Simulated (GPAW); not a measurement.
# CdS (Hawleyite): second-harmonic generation and kin

Aim: the second-order susceptibility of CdS (Hawleyite), which has no centre of inversion.

Program: GPAW 26.7.0. Level of theory: DFT, revPBE, plane-wave PAW (GPAW data sets), scalar-relativistic, independent-particle second-harmonic generation. Results are calculated unless marked as measured.

## Step 1: The starting structure

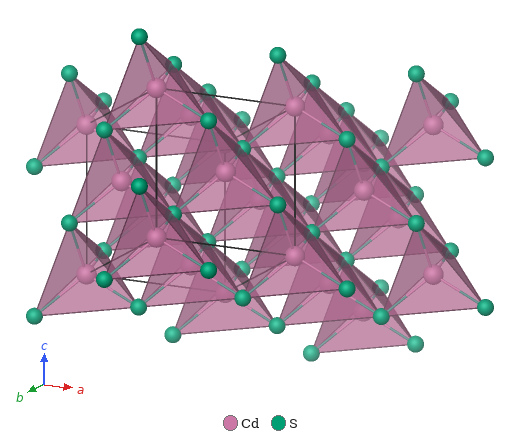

The starting structure, seen from a free direction (cadmium pink, sulfur teal). 2×1×1 cells are drawn. This picture shows the conventional cell, with its axes. Some periodic images of atoms are drawn too.

Structure file:

```cif
data_structure
_symmetry_space_group_name_H-M 'P 1'
_symmetry_Int_Tables_number 1
_cell_length_a 4.1246
_cell_length_b 4.1246
_cell_length_c 4.1246
_cell_angle_alpha 60.000
_cell_angle_beta 60.000
_cell_angle_gamma 60.000
_cell_volume 49.62
loop_
_atom_site_label
_atom_site_type_symbol
_atom_site_fract_x
_atom_site_fract_y
_atom_site_fract_z
_atom_site_occupancy
Cd1 Cd 0.00000 0.00000 0.00000 1
S2 S 0.75000 0.75000 0.75000 1
```

## Step 2: Ground state

First the ground state: is it a metal or has it a gap?

This step: DFT, revPBE, plane-wave PAW (GPAW data sets), scalar-relativistic, ground state (GPAW 26.7.0).

gs.py reads:

```python
from ase import Atoms
from ase.dft.bandgap import bandgap
from gpaw import GPAW, PW, FermiDirac

atoms = Atoms(['Cd', 'S'],
              cell=[[0.000000000000, 2.916500000000, 2.916500000000],
                    [2.916500000000, 0.000000000000, 2.916500000000],
                    [2.916500000000, 2.916500000000, 0.000000000000]],
              scaled_positions=[[0.000000000000, 0.000000000000, 0.000000000000],
                                [0.750000000000, 0.750000000000, 0.750000000000]],
              pbc=[True, True, True])
atoms.calc = GPAW(mode=PW(500), xc='revPBE', kpts={'size': (7, 7, 7), 'gamma': True},
                  occupations=FermiDirac(0.05), maxiter=150, txt='gs.txt')
print('energy (eV)', atoms.get_potential_energy())
print('Fermi level (eV)', atoms.calc.get_fermi_level())
print('valence electrons', atoms.calc.get_number_of_electrons())
print('gap (eV)', bandgap(atoms.calc, output=None)[0])
print('direct gap (eV)', bandgap(atoms.calc, direct=True, output=None)[0])
atoms.calc.write('gs.gpw')
```

On the command line:

```bash
OMP_NUM_THREADS=1 python gs.py
```

Numbers of over 12 decimals in the logs are rounded to 6 here.

The log of the run:

```text
__  _  _
 | _ |_)|_||  |
 |__||  | ||/\| - 26.7.0

Versions:
  Python: 3.12.14
  ASE:    3.29.0
  Numpy:  2.5.5
  Scipy:  1.18.1
  Libxc:  7.0.0

Input parameters:
  mode=PW(ecut=500.0),
  kpts=MonkhorstPack(size=(7, 7, 7), gamma=True),
  maxiter=150,
  occupations=Occupations(name='fermi-dirac', width=0.05, fixmagmom=False),
  xc=XC(name='revPBE')

Diagonalizing LCAO Hamiltonian
Converting LCAO to pw mode

[...]
|          1 |        -4.003 |     2.000 |
|          2 |        -4.003 |     2.000 |
[...]
|         11 |        10.243 |     0.000 |
|         12 |        10.243 |     0.000 |

Gap: 1.264 eV
Transition (v -> c):
  (s=0, k=0, n=8, [0.00, 0.00, 0.00]) -> (s=0, k=0, n=9, [0.00, 0.00, 0.00])
No difference between direct/indirect transitions

--- standard output ---
energy (eV) -5.724326
Fermi level (eV) 4.353355
valence electrons 18.0
gap (eV) 1.264051
direct gap (eV) 1.264051
[key lines of the parts left out:]
Converged in 9 steps
Free energy:      -5.724326
dipole moment: (-16.457835, -16.457835, -16.457835)  # |e|*Ang
```

Wall time 6.9 s (1 thread of Intel Xeon Platinum 8488C (Sapphire Rapids), shared host); peak memory 0.15 GiB.

Read-outs, printed or worked out from the files:

| Property | Result |
| --- | --- |
| energy | -5.724 eV |
| Fermi energy | 4.353 eV |
| gap on the k-mesh | 1.264 eV |
| direct gap on the mesh | 1.264 eV |
| electrons | 18 |

There is a gap, 1.26 eV on this mesh (points off the mesh can give less).

## Step 3: Momentum matrix elements

Second-order sums need momentum matrix elements between all pairs of bands on a mesh that isn't folded by the point group.

This step: DFT, revPBE, plane-wave PAW (GPAW data sets), scalar-relativistic, bands at fixed density, momentum matrix elements (GPAW 26.7.0).

nlo.py reads:

```python
from ase.dft.bandgap import bandgap
from gpaw import GPAW, FermiDirac
from gpaw.nlopt.matrixel import make_nlodata

calc = GPAW('gs.gpw').fixed_density(kpts={'size': (10, 10, 10), 'gamma': False}, nbands=25, convergence={'bands': 19},
                                    occupations=FermiDirac(0.001), symmetry={'point_group': False, 'time_reversal': True}, txt='nlo.txt')
print('gap (eV)', bandgap(calc, output=None)[0])
print('direct gap (eV)', bandgap(calc, direct=True, output=None)[0])
print('top band over the Fermi level (eV)', min(calc.get_eigenvalues(kpt=k)[18] for k in range(len(calc.get_ibz_k_points()))) - calc.get_fermi_level())
calc.write('nlo.gpw', mode='all')
make_nlodata('nlo.gpw', ni=0, nf=19).write('mml.npz')
```

On the command line:

```bash
OMP_NUM_THREADS=1 python nlo.py
```

The log of the run:

```text
Diagonalizing LCAO Hamiltonian
Converting LCAO to pw mode
convergence criteria:
- Maximum integral of absolute [eigenst]ate change: 4e-08 eV^2 / valence electron
maximum number of iterations: 150

SCF iterations
|iter     |      energy | eigst |  dens |
|iter:   1||             | +2.60 |       |
|iter:   2||             | +0.63 |       |
|iter:   3||             | -1.21 |       |
|iter:   4||             | -2.84 |       |
|iter:   5||             | -4.27 |       |
|iter:   6||             | -5.66 |       |
|iter:   7||             | -6.92 |       |
[...]
Python: 3.12.14
  ASE:    3.29.0
  Numpy:  2.5.5
  Scipy:  1.18.1
  Libxc:  7.0.0

Input parameters:
  mode=PW(ecut=500.0),
  convergence={'bands': 19},
  gpts=array([24, 24, 24]),
  kpts=MonkhorstPack(size=(10, 10, 10), gamma=False),
  maxiter=150,
  nbands=25,
  occupations=Occupations(name='fermi-dirac', width=0.001, fixmagmom=False),
  parallel={},
  symmetry=Symmetry(point_group=False),
  xc=XC(name='revPBE')

--- standard output ---
gap (eV) 1.488404
direct gap (eV) 1.488404
top band over the Fermi level (eV) 12.991273
At least 0.02 GB of memory is required on master.
Calculating momentum matrix elements for spin channel 0.
11.235237s |----------------------------------------| Time: 5.490s
```

It took 3.1 min on 1 thread; peak memory 0.59 GiB.

This step gave:

| Item | Value |
| --- | --- |
| direct gap on the mesh | 1.488 eV |

## Step 4: Second-harmonic generation

The second-order response, which needs sums over three bands.

This step: DFT, revPBE, plane-wave PAW (GPAW data sets), scalar-relativistic, independent-particle second-harmonic generation (GPAW 26.7.0).

shg.py reads:

```python
import numpy as np
from gpaw.mpi import world
from gpaw.nlopt.basic import NLOData
from gpaw.nlopt.shg import get_shg

nlodata = NLOData.load('mml.npz', comm=world)
w = np.linspace(0.05, 6, 121)
for pol in ['xyz']:
    x = get_shg(nlodata, freqs=w, eta=0.05, pol=pol, eshift=0.5, gauge='lg', out_name=f'shg_{pol}.npy')
    np.savetxt(f'shg_{pol}.txt', np.c_[w, x[1].real * 1e12, x[1].imag * 1e12], fmt='%.5g', header='eV, Re and Im chi(2) in pm/V')
```

On the command line:

```bash
OMP_NUM_THREADS=1 python shg.py
```

The log of the run:

```text

--- standard output ---
Calculating SHG spectrum (in 1 cores).
Calculation in the lg gauge for element xyz.
At least 49.58 MB of memory is required.
31.560302s |----------------------------------------| Time: 15.892s
```

It took 17 s on 1 thread; peak memory 0.1 GiB.

Read-outs, printed or worked out from the files:

```
largest chi(2) component at low energy : 43.25 pm/V
largest chi(2) at a resonance          : 595.6 pm/V
```

Table of |χ(2)(−2ω;ω,ω)|, xyz by pump photon energy:

```csv
pump photon energy (eV),"|χ(2)(−2ω;ω,ω)|, xyz (pm/V)"
0.5,48.9
1.0,83.7
1.5,61.0
2.0,99.0
2.5,74.5
3.0,86.3
3.5,153
4.0,519
4.5,119
5.0,34.8
5.5,69.2
6.0,116
```

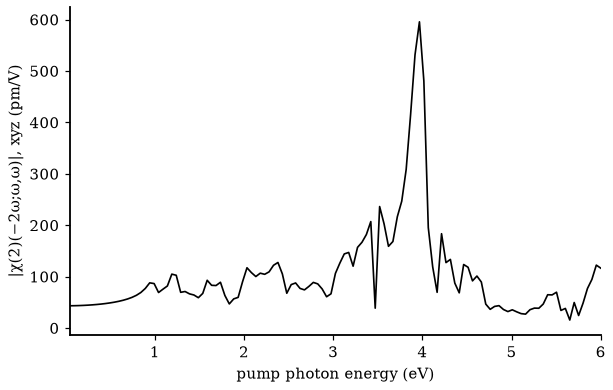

|χ(2)(−2ω;ω,ω)|, xyz against pump photon energy.

## Step 5: Scissors in SHG of 1.5 eV

The gap is opened by hand; the transitions move up and the static response falls.

shg.py reads:

```python
import numpy as np
from gpaw.mpi import world
from gpaw.nlopt.basic import NLOData
from gpaw.nlopt.shg import get_shg

nlodata = NLOData.load('mml.npz', comm=world)
w = np.linspace(0.05, 6, 121)
for pol in ['xyz']:
    x = get_shg(nlodata, freqs=w, eta=0.2, pol=pol, eshift=1.5, gauge='lg', out_name=f'shg_{pol}.npy')
    np.savetxt(f'shg_{pol}.txt', np.c_[w, x[1].real * 1e12, x[1].imag * 1e12], fmt='%.5g', header='eV, Re and Im chi(2) in pm/V')
```

On the command line:

```bash
OMP_NUM_THREADS=1 python shg.py
```

The log of the run:

```text

--- standard output ---
Calculating SHG spectrum (in 1 cores).
Calculation in the lg gauge for element xyz.
At least 49.58 MB of memory is required.
31.081915s |----------------------------------------| Time: 15.664s
```

The job ended after 16 s (1 thread; peak memory 0.1 GiB).

Numbers from this step:

```
largest chi(2) component at low energy : 26.35 pm/V
largest chi(2) at a resonance          : 128.2 pm/V
```

|χ(2)(−2ω;ω,ω)|, xyz against pump photon energy:

```csv
pump photon energy (eV),"|χ(2)(−2ω;ω,ω)|, xyz (pm/V)"
0.5,28.0
1.0,34.4
1.5,49.8
2.0,53.6
2.5,69.2
3.0,72.8
3.5,71.5
4.0,118
4.5,124
5.0,75.0
5.5,38.9
6.0,24.3
```

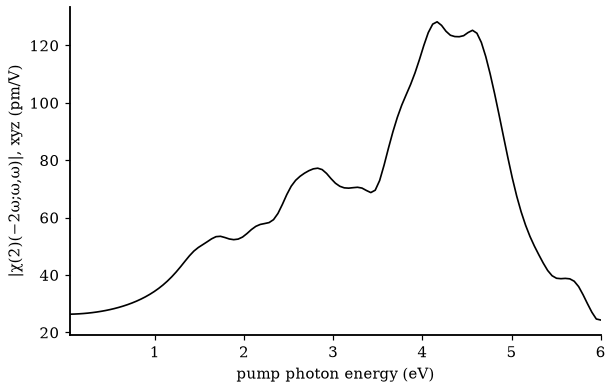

|χ(2)(−2ω;ω,ω)|, xyz, plotted against pump photon energy.

The low-energy χ(2) xyz goes from 43.3 to 26.3 pm/V, at about the same cost with the bands' step included (this step alone took 16 s, against 17 s).

## Step 6: Results

```
largest chi(2) component at low energy (second-harmonic generation, xyz, scissors 0.5 eV) : 43.3 pm/V
largest chi(2) component at low energy (scissors in SHG of 1.5 eV, xyz)                   : 26.3 pm/V
```

In words: χ(2) at low energy, read on the largest component that both runs hold, moves in “scissors in SHG of 1.5 eV” (-39 %). The largest component at low energy is 43.3 pm/V with a scissors shift of 0.5 eV; the highest resonance of the components run reaches 596 pm/V on the program's fine grid, a height that hangs on mesh and broadening. Heights and fine structure depend on the k-mesh and the broadening typed. These are independent-particle sums without local fields or excitons; the scissors shift is typed, and χ(2) falls as the gap grows. Besides steps told in other documents, this task had 1 run with a known fault of program or setting; those not told in a step above aren't shown.

[Machine, clock and banner lines and Python warnings are left out of the logs.]

[Logs are printed without paths, hosts, clocks, repeated set-up lines and the standing remarks that a program may print on its own settings, such as how far it seeks lower states.]

[Hosts, paths, dates, database ids (printed as entryN), source tags and the programs' standing remarks are cut or masked in the printed files.]
